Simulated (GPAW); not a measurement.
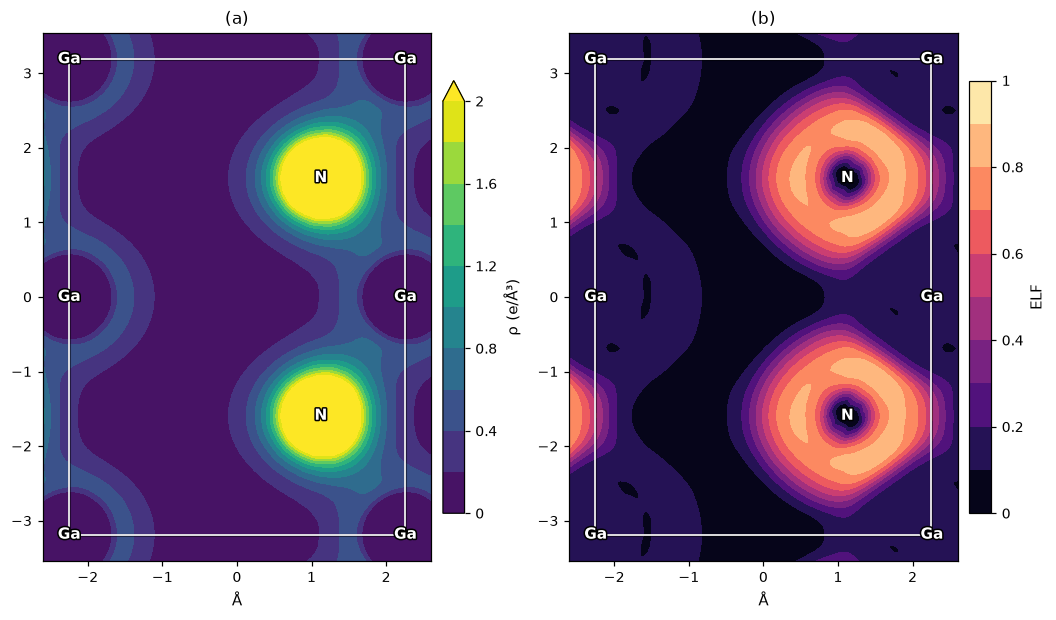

The picture shows: GaN. (a) valence electron density; (b) electron localisation function on the (110) plane of the conventional cell.

Space group F-43m; a structure from a database of computed crystals, not necessarily the ambient phase; computed pressure about 10 GPa in this cell.

Level of theory: Kohn-Sham DFT of a periodic cell, PBE, GPAW PAW data sets (gpaw-data 1.2.1) (GPAW).

In a PAW calculation such maps are meaningful between the atoms, not at the nuclei.

> What does the map show?

- Atoms in the plane: Ga and N.
- Ga–N (1.95 Å): the density is about 0.7 e/Å³ at the midpoint; the ELF peaks at about 0.85 in the valence shell of N, 0.7 Å from its nucleus, and is about 0.40 at the midpoint.
- Between the atoms the lowest density in this plane is 0.04 e/Å³.

> Does the calculation make it a metal, or give it a gap?

It is gapped, with a Kohn–Sham gap of 1.8 eV on the k-point mesh, an upper bound to the gap of this method.

Timing: the GPAW run behind this (2 atoms in its input) took 2.9 s (wall time) on one thread of Arm Neoverse V2. The host was shared with other jobs.
